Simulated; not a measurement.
# The crystal structure of LaTaN₂O

LaTaN₂O, orthorhombic, space group Fmmm (No. 69); a = 7.793 Å, b = 7.917 Å and c = 8.200 Å. The picture shows the structure after relaxing cell and atoms with LDA.

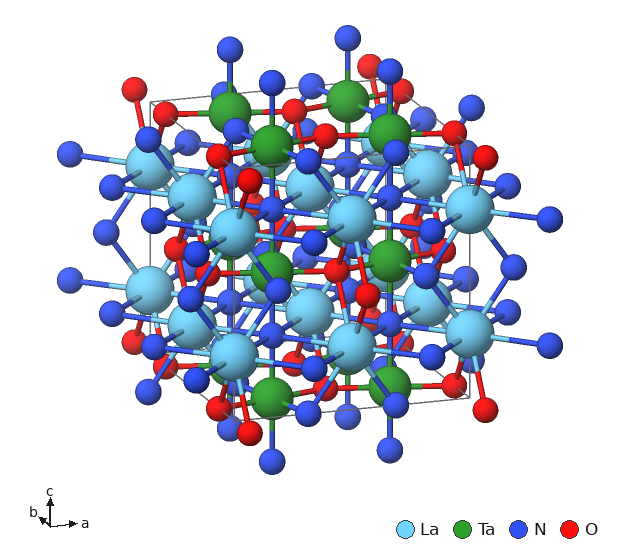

The frame is the conventional cell. Atoms beyond the cell are drawn where they complete the neighbours of those inside.

**How many N or O atoms surround each La, and how far away?** Six N and two O, four at 2.49–2.54 Å and four at 2.78 Å.

**By how many N or O atoms is Ta surrounded, and in which shape?** Four N and two O, at the corners of an octahedron, 2.02–2.05 Å away.

**And seen from O: to which atoms is it bound?** To two La and two Ta.

The structure is taken as given: this run doesn't tell whether it is the form that the compound takes at room conditions.

Run time: 12 s on 1 × NVIDIA GB200 with 16 threads of Arm Neoverse V2, shared host (cell relaxation, LDA, LaTaN2O, 10 atoms, k-mesh 8×8×8, cutoff 420 eV).
